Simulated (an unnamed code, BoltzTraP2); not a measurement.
## Strain and the band edges of BeTe

Wanted: volume and shear deformation potentials of BeTe, with elastic constants from the same runs. The cell was relaxed beforehand at this level; its volume lies 6.0 % under that of the starting entry.

Program: the unnamed code. Level of theory: DFT LDA, scalar-relativistic, plane waves, PAW. Results are calculated unless marked as measured.

## 1. Set-up

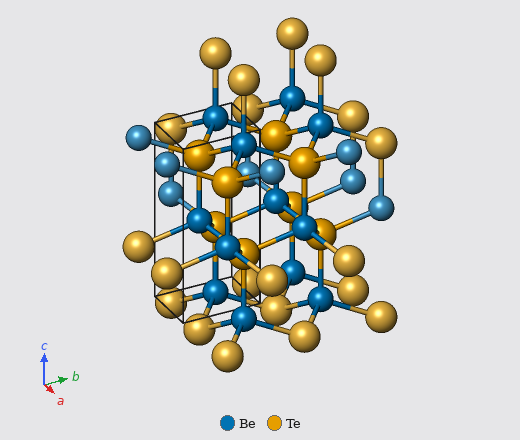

Start, viewed slightly off an axis; beryllium blue, tellurium orange. 2×2×1 cells are drawn. Some periodic images of atoms are drawn too.

## 2. Tighter thresholds

The runs that follow take small differences, which need a base closer to rest than an ordinary relaxation gives.

input.yaml

```yaml
crystal:
  lattice:
    - [3.9117519988, 0.0, 0.0]
    - [-1.9558759994, 3.3876766042, 0.0]
    - [0.0, 0.0, 6.4633189468]
  atoms:
    - { symbol: Be, position: [0.6666666667, 0.3333333333, 0.5007930219] }
    - { symbol: Be, position: [0.3333333333, 0.6666666667, 0.0007930219] }
    - { symbol: Te, position: [0.6666666667, 0.3333333333, 0.8742079781] }
    - { symbol: Te, position: [0.3333333333, 0.6666666667, 0.3742079781] }
kpoints:
  mp_grid: { grid: [9, 9, 4] }
hamiltonian:
  xc: lda
scf:
  occupations: { method: fixed }
output:
  forces: true
  stress: true
  eigenvalues: true
relax:
  adjacent_minimum: "off"
  f_tol: 0.001
  max_steps: 60
  cell: { stress_tol: 0.01 }
```

Run with:

```bash
dft run input.yaml --threads 2 --pin off --max-ram 5120MiB --backend cpu --events-out ev --progress --plain --runs-dir out
```

Numbers of over 12 decimals in the logs are rounded to 6 here.

What it wrote:

```text
Engine: dft, aarch64-unknown-linux-gnu
Pseudopotentials: kind: paw
Pseudopotential: Be, paw, valence charge 2, recommended cutoff 420 eV (normal), Be.paw
Pseudopotential: Te, paw, valence charge 16, recommended cutoff 420 eV (normal), Te.paw
Functional definition: SPW92
  exchange = slater_x
  correlation = pw_c
Crystal: 4 atoms, lattice volume = 85.650 Å³
Basis set: ecut = 420 eV, 1689 PW (Γ)
[...]
cell:  # Å, volume = 85.6389 Å³
    - [3.911490, 0.0, 0]
    - [-1.955745, 3.387450, 0]
    - [0, 0, 6.463322]
  atoms:
    - { symbol: Be, position: [0.666667, 0.333333, 0.500817] }
    - { symbol: Be, position: [0.333333, 0.666667, 0.000816719] }
    - { symbol: Te, position: [0.666667, 0.333333, 0.874184] }
    - { symbol: Te, position: [0.333333, 0.666667, 0.374184] }
[key lines of the parts left out:]
SCF converged after 6 iterations
Free energy (F): -13832.286706 eV
Fermi energy:    7.832963 eV
P = ⅓ Tr σ = 0.0005 GPa (0.005 kbar)
```

It took 13 s on 2 threads of Arm Neoverse V2, shared host; peak memory 0.34 GiB; 25 s of CPU time.

Little changed from the start: no atom moved by 0.005 Å and no cell edge by 0.1 %.

Numbers from this step:

* free energy: -13832.2867 eV
* pressure: 5.12e-4 GPa
* energy per atom: -3458.0717 eV
* volume per atom: 21.41 Å³
* VBM k: 0, 0, 0
* CBM k: 0.3333, 0.3333, 0
* gap on the ground-state mesh: 2.064 eV
* direct gap on the ground-state mesh: 2.846 eV

## 3. Curvature at the band edges

The curvature is taken from levels at small steps around each extremum, in 13 directions and at two step lengths.

input.yaml

```yaml
crystal:
  lattice:
    - [3.9114902498, 0.0, 0.0]
    - [-1.9557451249, 3.387449923, 0.0]
    - [0.0, 0.0, 6.4633217837]
  atoms:
    - { symbol: Be, position: [0.6666666667, 0.3333333333, 0.5008167188] }
    - { symbol: Be, position: [0.3333333333, 0.6666666667, 0.0008167188] }
    - { symbol: Te, position: [0.6666666667, 0.3333333333, 0.8741842812] }
    - { symbol: Te, position: [0.3333333333, 0.6666666667, 0.3741842812] }
kpoints:
  mp_grid: { grid: [9, 9, 4] }
hamiltonian:
  xc: lda
scf:
  occupations: { method: gaussian, width: 0.01 }
  n_extra_bands: 10
output:
  eigenvalues: true
  eigenstates:
    kpoints:
      - [0.333333333, 0.333333333, 0.0]
      - [0.338313597, 0.330843201, 0.0]
      - [0.333333333, 0.337646369, 0.0]
      - [0.333333333, 0.333333333, 0.008229357]
      - [0.336854912, 0.334622321, 0.0]
      - [0.336854912, 0.328522768, 0.0]
      - [0.336854912, 0.331572544, 0.005819034]
      - [0.336854912, 0.331572544, -0.005819034]
      [... 204 more points cut here ...]
checkpoint:
  read: start.run
  write: ck
  compress: false
  write_wavefunctions: false
  write_every: 100000
```

What it wrote:

```text
[...]
Crystal: 4 atoms, lattice volume = 85.639 Å³
Basis set: ecut = 420 eV, 1689 PW (Γ)
Bands: 28, of which v1, the nominal top of the filled ones, is band 18 counted from 1 (17 counted from 0)
Symmetry: 12 space group operations
[...]
k-points: 36 of 324 (time reversal used)
[...]
--- Band table (eV; the first three rows and the last of 36) ---
  k-point 0: bands = [... 14 lower, 6.5213, 7.6147, 7.8330, 7.8330, 10.6789, 11.1526, 11.1526, 11.3142, ... 6 higher]
  k-point 1: bands = [... 14 lower, 6.6711, 6.6711, 7.5788, 7.5788, 10.7929, 11.4124, 11.4124, 11.5040, ... 6 higher]
  k-point 2: bands = [... 14 lower, 7.0773, 7.0773, 7.0773, 7.0773, 11.1124, 11.1124, 12.0327, 12.0327, ... 6 higher]
  k-point 35: bands = [... 14 lower, 3.6623, 3.6623, 5.9947, 5.9947, 11.0981, 11.0981, 12.5412, 12.5412, ... 6 higher]
[key lines of the parts left out:]
SCF converged after 3 iterations
Free energy (F): -13832.286706 eV
Fermi energy:    8.864838 eV
```

Elapsed: 22 s, on 2 threads; peak memory 0.47 GiB; 44 s of CPU time.

Numbers from this step:

```
gap                             : 2.064 eV
least direct gap at the extrema : 2.846 eV
```

Principal masses from central differences at 0.008 and 0.03 1/Å; none where several bands meet, where no mass tensor could be fitted or where the gap at the point is too small for a parabola. Band extrema:

| band | point | k1 | k2 | k3 | valleys in the zone | degeneracy | E - E_VBM (eV) | direct gap there (eV) | m1 (m_e) | m2 (m_e) | m3 (m_e) | DOS mass of one valley (m_e) | conductivity mass (m_e) | non-parabolicity (1/eV) |
| --- | --- | --- | --- | --- | --- | --- | --- | --- | --- | --- | --- | --- | --- | --- |
| conduction | K | 0.3333 | 0.3333 | 0 | 2 | 1 | 2.064 | 5.182 | 0.265 | 0.448 | 0.448 | 0.376 | 0.364 | - |
| conduction | M | 0 | -0.5 | 0 | 3 | 1 | 2.099 | 3.399 | 0.143 | 1.34 | 1.47 | 0.656 | 0.356 | - |
| conduction | Γ | 0 | 0 | 0 | 1 | 1 | 2.846 | 2.846 | 0.195 | 0.195 | 1.94 | 0.419 | 0.278 | - |
| valence | Γ | 0 | 0 | 0 | 1 | 2 | 0 | 2.846 | - | - | - | - | - | - |

The refined gap is 2.064 eV, within a few meV of the value on the ground-state mesh. Spin–orbit coupling is left out, and with these heavy atoms it can move the edges and change the masses.

## 4. Strained cell: uniform, +0.5 %

Uniform scaling of the cell gives the volume potentials and the stiffness against it.

The cell differs from the one that the last finished run ended in (a 3.911 → 3.931 Å, b 3.911 → 3.931 Å, c 6.463 → 6.496 Å).

input.yaml

```yaml
crystal:
  lattice:
    - [3.931047701, 0.0, 0.0]
    - [-1.9655238505, 3.4043871726, 0.0]
    - [0.0, 0.0, 6.4956383926]
  atoms:
    - { symbol: Be, position: [0.6666666667, 0.3333333333, 0.5008167188] }
    - { symbol: Be, position: [0.3333333333, 0.6666666667, 0.0008167188] }
    - { symbol: Te, position: [0.6666666667, 0.3333333333, 0.8741842812] }
    - { symbol: Te, position: [0.3333333333, 0.6666666667, 0.3741842812] }
kpoints:
  mp_grid: { grid: [6, 6, 4] }
hamiltonian:
  xc: lda
scf:
  occupations: { method: gaussian, width: 0.01 }
  n_extra_bands: 8
output:
  forces: true
  stress: true
  eigenvalues: true
  eigenstates:
    kpoints:
      - [0.333333333, 0.333333333, 0.0]
      - [0.5, 0.5, 0.0]
      - [0.0, 0.5, 0.0]
      - [0.5, 0.0, 0.0]
      - [0.0, 0.0, 0.0]
  write_potential: true
  volumetric_format: npy
relax:
  adjacent_minimum: "off"
  f_tol: 0.002
  max_steps: 30
```

What it wrote:

```text
[...]
--- Relaxed structure (3 steps of the walk, 3 accepted, 0 SCFs on fresh bases) ---
  F+E_penalty+E_count = -13832.27538993 eV   max|allowed force component| = 4.751e-6 eV/Å
  atoms:
    - { symbol: Be, position: [0.666667, 0.333333, 0.500745] }
    - { symbol: Be, position: [0.333333, 0.666667, 0.000744936] }
    - { symbol: Te, position: [0.666667, 0.333333, 0.874256] }
    - { symbol: Te, position: [0.333333, 0.666667, 0.374256] }
[key lines of the parts left out:]
SCF converged after 3 iterations
Free energy (F): -13832.275390 eV
Fermi energy:    8.683583 eV
P = ⅓ Tr σ = -0.8935 GPa (-8.935 kbar)
```

The job ended after 6.3 s (2 threads; peak memory 0.32 GiB).

Hardly anything moved in the relaxation; the energy changed by under 0.2 meV an atom.

From the run's Fermi level; bands 1 to 18 are filled. Levels at the listed points:

```
    k1      k2  k3  band 16 (eV)  band 17 (eV)  band 18 (eV)  band 19 (eV)  band 20 (eV)  band 21 (eV)
0.3333  0.3333   0        -4.183        -4.183        -4.112         1.061         4.966         4.966
   0.5     0.5   0        -3.863        -3.553        -2.333         1.064         2.692         3.161
     0     0.5   0        -3.863        -3.553        -2.333         1.064         2.692         3.161
   0.5       0   0        -3.863        -3.553        -2.333         1.064         2.692         3.161
     0       0   0        -1.269        -1.061        -1.061          1.75          2.28          2.28
```

The pressure is -0.89 GPa.

## 5. Strained cell: uniform, -0.5 %

The opposite sign, so that central differences cancel the even orders.

The cell differs from the one that the last finished run ended in (a 3.931 → 3.892 Å, b 3.931 → 3.892 Å, c 6.496 → 6.431 Å).

input.yaml: that of step 4 with these lines changed.

```diff
@@ -2,5 +2,5 @@
   lattice:
-    - [3.931047701, 0.0, 0.0]
-    - [-1.9655238505, 3.4043871726, 0.0]
-    - [0.0, 0.0, 6.4956383926]
+    - [3.8919327985, 0.0, 0.0]
+    - [-1.9459663993, 3.3705126734, 0.0]
+    - [0.0, 0.0, 6.4310051747]
   atoms:
```

What it wrote:

```text
[...]
Crystal: 4 atoms, lattice volume = 84.361 Å³
Basis set: ecut = 420 eV, 1677 PW (Γ)
Bands: 26, of which v1, the nominal top of the filled ones, is band 18 counted from 1 (17 counted from 0)
Symmetry: 12 space group operations
[...]
k-points: 21 of 144 (time reversal used)
[...]
--- Relaxed structure (2 steps of the walk, 2 accepted, 0 SCFs on fresh bases) ---
  F+E_penalty+E_count = -13832.27474764 eV   max|allowed force component| = 2.565e-4 eV/Å
  atoms:
    - { symbol: Be, position: [0.666667, 0.333333, 0.5008167188] }
    - { symbol: Be, position: [0.333333, 0.666667, 0.000816719] }
    - { symbol: Te, position: [0.666667, 0.333333, 0.8741842812] }
    - { symbol: Te, position: [0.333333, 0.666667, 0.3741842812] }
[key lines of the parts left out:]
SCF converged after 3 iterations
Free energy (F): -13832.274748 eV
Fermi energy:    9.052214 eV
P = ⅓ Tr σ = 1.0176 GPa (10.176 kbar)
```

Wall time 4.5 s (2 threads); peak memory 0.31 GiB; 8.7 s of CPU time.

Hardly anything moved in the relaxation; the energy changed by under 0.2 meV an atom.

From the run's Fermi level; bands 1 to 18 are filled. Levels at the listed points:

```csv
k1,k2,k3,band 16 (eV),band 17 (eV),band 18 (eV),band 19 (eV),band 20 (eV),band 21 (eV)
0.3333,0.3333,0,-4.262,-4.262,-4.191,1.002,5.111,5.111
0.5,0.5,0,-3.926,-3.62,-2.333,1.067,2.776,3.212
0,0.5,0,-3.926,-3.62,-2.333,1.067,2.776,3.212
0.5,0,0,-3.926,-3.62,-2.333,1.067,2.776,3.212
0,0,0,-1.227,-1.002,-1.002,1.876,2.295,2.295
```

The pressure is 1.02 GPa.

## 6. Strained cell: along x, +0.5 %

A stretch along x gives the potentials and stresses for that axis.

The cell differs from the one that the last finished run ended in (a 3.892 → 3.931 Å, b 3.892 → 3.916 Å, c 6.431 → 6.463 Å).

input.yaml: that of step 5 with these lines changed.

```diff
@@ -2,5 +2,5 @@
   lattice:
-    - [3.8919327985, 0.0, 0.0]
-    - [-1.9459663993, 3.3705126734, 0.0]
-    - [0.0, 0.0, 6.4310051747]
+    - [3.931047701, 0.0, 0.0]
+    - [-1.9655238505, 3.387449923, 0.0]
+    - [0.0, 0.0, 6.4633217837]
   atoms:
```

What it wrote:

```text
[...]
Crystal: 4 atoms, lattice volume = 86.067 Å³
Basis set: ecut = 420 eV, 1705 PW (Γ)
Bands: 26, of which v1, the nominal top of the filled ones, is band 18 counted from 1 (17 counted from 0)
Symmetry: 4 space group operations
[...]
k-points: 39 of 144 (time reversal used)
[...]
--- Relaxed structure (3 steps of the walk, 3 accepted, 0 SCFs on fresh bases) ---
  F+E_penalty+E_count = -13832.27824286 eV   max|allowed force component| = 1.785e-4 eV/Å
  atoms:
    - { symbol: Be, position: [0.666708, 0.333415, 0.500618] }
    - { symbol: Be, position: [0.333292, 0.666585, 0.000618161] }
    - { symbol: Te, position: [0.667117, 0.334234, 0.874383] }
    - { symbol: Te, position: [0.332883, 0.665766, 0.374383] }
[key lines of the parts left out:]
SCF converged after 4 iterations
Free energy (F): -13832.278243 eV
Fermi energy:    8.797563 eV
P = ⅓ Tr σ = -0.2792 GPa (-2.792 kbar)
```

Run time: 12 s. Hardware: 2 threads; peak memory 0.34 GiB.

Hardly anything moved in the relaxation; the energy changed by under 0.2 meV an atom.

From the run's Fermi level; bands 1 to 18 are filled. Levels at the listed points:

```
    k1      k2  k3  band 16 (eV)  band 17 (eV)  band 18 (eV)  band 19 (eV)  band 20 (eV)  band 21 (eV)
0.3333  0.3333   0        -4.207          -4.2        -4.122         1.056         5.023         5.048
   0.5     0.5   0         -3.87        -3.572         -2.31         1.079          2.75         3.209
     0     0.5   0        -3.919        -3.557        -2.357         1.024         2.688          3.17
   0.5       0   0         -3.87        -3.572         -2.31         1.079          2.75         3.209
     0       0   0        -1.234        -1.058        -1.024         1.774         2.267         2.299
```

## 7. Strained cell: along x, -0.5 %

The opposite sign, so that central differences cancel the even orders.

The cell differs from the one that the last finished run ended in (a 3.931 → 3.892 Å, b 3.916 → 3.907 Å, γ 120.1 → 119.9°).

input.yaml: that of step 6 with these lines changed.

```diff
@@ -2,4 +2,4 @@
   lattice:
-    - [3.931047701, 0.0, 0.0]
-    - [-1.9655238505, 3.387449923, 0.0]
+    - [3.8919327985, 0.0, 0.0]
+    - [-1.9459663993, 3.387449923, 0.0]
     - [0.0, 0.0, 6.4633217837]
```

What it wrote:

```text
[...]
Crystal: 4 atoms, lattice volume = 85.211 Å³
Basis set: ecut = 420 eV, 1681 PW (Γ)
Bands: 26, of which v1, the nominal top of the filled ones, is band 18 counted from 1 (17 counted from 0)
Symmetry: 4 space group operations
[...]
k-points: 39 of 144 (time reversal used)
[...]
--- Relaxed structure (3 steps of the walk, 3 accepted, 0 SCFs on fresh bases) ---
  F+E_penalty+E_count = -13832.27787280 eV   max|allowed force component| = 2.245e-4 eV/Å
  atoms:
    - { symbol: Be, position: [0.666620, 0.333241, 0.500951] }
    - { symbol: Be, position: [0.333380, 0.666759, 0.000951311] }
    - { symbol: Te, position: [0.666212, 0.332424, 0.874050] }
    - { symbol: Te, position: [0.333788, 0.667576, 0.374050] }
[key lines of the parts left out:]
SCF converged after 4 iterations
Free energy (F): -13832.277873 eV
Fermi energy:    8.936521 eV
P = ⅓ Tr σ = 0.3501 GPa (3.501 kbar)
```

Run time: 11 s. Hardware: 2 threads; peak memory 0.35 GiB; 22 s of CPU time.

Hardly anything moved in the relaxation; the energy changed by under 0.2 meV an atom.

From the run's Fermi level; bands 1 to 18 are filled. Levels at the listed points:

```csv
k1,k2,k3,band 16 (eV),band 17 (eV),band 18 (eV),band 19 (eV),band 20 (eV),band 21 (eV)
0.3333,0.3333,0,-4.245,-4.239,-4.18,1.007,5.027,5.05
0.5,0.5,0,-3.92,-3.602,-2.357,1.05,2.718,3.162
0,0.5,0,-3.869,-3.618,-2.309,1.107,2.779,3.204
0.5,0,0,-3.92,-3.602,-2.357,1.05,2.718,3.162
0,0,0,-1.264,-1.042,-1.007,1.847,2.279,2.307
```

## 8. Strained cell: along z, +0.5 %

A stretch along z gives the potentials and stresses for that axis.

The cell differs from the one that the last finished run ended in (a 3.892 → 3.911 Å, c 6.463 → 6.496 Å; other edges change by under 0.2 %).

input.yaml: that of step 7 with these lines changed.

```diff
@@ -2,5 +2,5 @@
   lattice:
-    - [3.8919327985, 0.0, 0.0]
-    - [-1.9459663993, 3.387449923, 0.0]
-    - [0.0, 0.0, 6.4633217837]
+    - [3.9114902498, 0.0, 0.0]
+    - [-1.9557451249, 3.387449923, 0.0]
+    - [0.0, 0.0, 6.4956383926]
   atoms:
```

What it wrote:

```text
[...]
Crystal: 4 atoms, lattice volume = 86.067 Å³
Basis set: ecut = 420 eV, 1689 PW (Γ)
Bands: 26, of which v1, the nominal top of the filled ones, is band 18 counted from 1 (17 counted from 0)
Symmetry: 12 space group operations
[...]
k-points: 21 of 144 (time reversal used)
[...]
--- Relaxed structure (3 steps of the walk, 3 accepted, 0 SCFs on fresh bases) ---
  F+E_penalty+E_count = -13832.27783686 eV   max|allowed force component| = 1.700e-5 eV/Å
  atoms:
    - { symbol: Be, position: [0.666667, 0.333333, 0.501067] }
    - { symbol: Be, position: [0.333333, 0.666667, 0.00106721] }
    - { symbol: Te, position: [0.666667, 0.333333, 0.873934] }
    - { symbol: Te, position: [0.333333, 0.666667, 0.373934] }
[key lines of the parts left out:]
SCF converged after 3 iterations
Free energy (F): -13832.277837 eV
Fermi energy:    8.804512 eV
P = ⅓ Tr σ = -0.2895 GPa (-2.895 kbar)
```

The job ended after 6.3 s (2 threads; peak memory 0.32 GiB; 12 s of CPU time).

From the run's Fermi level; bands 1 to 18 are filled. Levels at the listed points:

```
    k1      k2  k3  band 16 (eV)  band 17 (eV)  band 18 (eV)  band 19 (eV)  band 20 (eV)  band 21 (eV)
0.3333  0.3333   0        -4.205        -4.205        -4.153         1.029         4.982         4.982
   0.5     0.5   0        -3.863        -3.576        -2.332         1.089         2.718         3.157
     0     0.5   0        -3.863        -3.576        -2.332         1.089         2.718         3.157
   0.5       0   0        -3.863        -3.576        -2.332         1.089         2.718         3.157
     0       0   0        -1.282        -1.029        -1.029          1.84         2.306         2.306
```

(Part 1 of 2 ends here.)

[Launcher and loader lines and one remark on files are left out of these logs.]

[Logs are printed without paths, hosts, clocks, repeated set-up lines and the standing remarks that a program may print on its own settings, such as how far it seeks lower states.]

[Hosts, paths, dates, database ids (printed as entryN), source tags and the programs' standing remarks are cut or masked in the printed files.]
